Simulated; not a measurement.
# Formation energy of V_F in LiNbF₆

An F vacancy (V_F) in LiNbF₆ (R3̄), in a supercell of 64 atoms, by PBEsol. Formation energies are given with chemical potentials of the pure elements. For F this is the F-rich limit, where the defect costs the most; other conditions shift all charge states alike. The solid line is the lowest formation energy, dotted lines continue each charge state, and the slope is the charge.

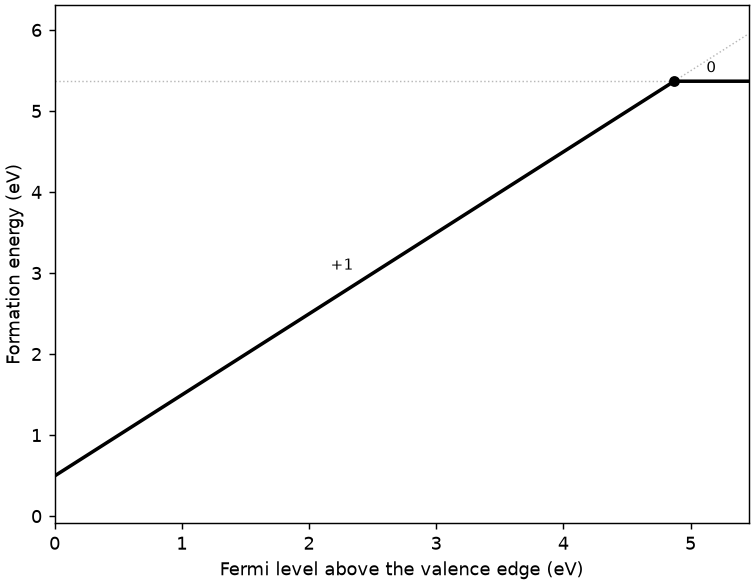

## Read from the plot

1. Which charge state is the lowest with the Fermi level 3.3 eV above the valence edge, and what does the defect cost there?
2. Where is the level ε(+1/0)?
3. Does it act as a donor or an acceptor when the Fermi level is in the middle of the gap?

## Answers

1. +1, at 3.80 eV.
2. 4.87 eV above the valence edge, which is 0.58 eV below the conduction edge.
3. As a donor: it is positively charged.

Charge states from +1 to −1 were run. In charge state −1 carriers would sit in a band of the host, so it is left out. Charged states carry corrections for the periodic images and the potential's zero, of up to 0.22 eV. The gap of 5.46 eV is that of PBEsol, which is as a rule too small; with a hybrid functional levels can move by an eV or more too. Whether LiNbF₆ takes this structure at room conditions isn't tested here.

Values given without a source come from calculations.

Wall times in the study that this comes from, which may hold more runs than are used here, all on 4 threads of Arm Neoverse V1, shared host:

| run | level | formula | atoms | charge | k-mesh | cutoff | runs | wall time |
| --- | --- | --- | --- | --- | --- | --- | --- | --- |
| SCF | PBEsol | LiNbF6 | 8 | 0 | 6×6×6 | 420 eV | 1 | 3.7 s |
| SCF | PBEsol | LiNbF6 | 64 | 0 | 1×1×1 to 2×2×2 | 420 eV | 2 | 7.4 to 22 s each |
| relaxation of atoms | PBEsol | LiNbF6 | 64 | 0 | 1×1×1 | 420 eV | 2 | 12 to 72 s each |
| relaxation of atoms | PBEsol | Li8Nb8F47 | 63 | -1 to +1 | 1×1×1 | 420 eV | 2 | 3.8 to 9.1 min each |
| relaxation of atoms | PBEsol, spin-polarised | Li8Nb8F47 | 63 | -1 to 0 | 1×1×1 | 420 eV | 2 | 13 min each |
| relaxation of atoms | PBEsol | LiNbF6 | 8 in the unit cell | 0 | 1×1×1 | 420 eV | 1 | 20 s |
| SCF and bands | PBEsol | LiNbF6 | 8 | 0 | 6×6×6 | 420 eV | 2 | 9.2 to 9.6 s each |
| SCF, from a saved state | PBEsol | Li8Nb8F47 | 63 | -1 to +1 | 2×2×2 | 420 eV | 2 | 1.7 to 2.4 min each |
| SCF, from a saved state | PBEsol, spin-polarised | Li8Nb8F47 | 63 | 0 | 2×2×2 | 420 eV | 3 | 4.6 to 8.9 min each |
| SCF and fields at the nuclei, from a saved state | PBEsol, spin-polarised | Li8Nb8F47 | 63 | -1 to 0 | 2×2×2 | 420 eV | 2 | 4.5 to 7.3 min each |
| place-levels (post-processing) | PBEsol | Li8Nb8F47 | 63 | 0 | – | – | 1 | 0.52 s |

Each time is that of one step. Some steps read the files of earlier runs, which need not all be listed here.
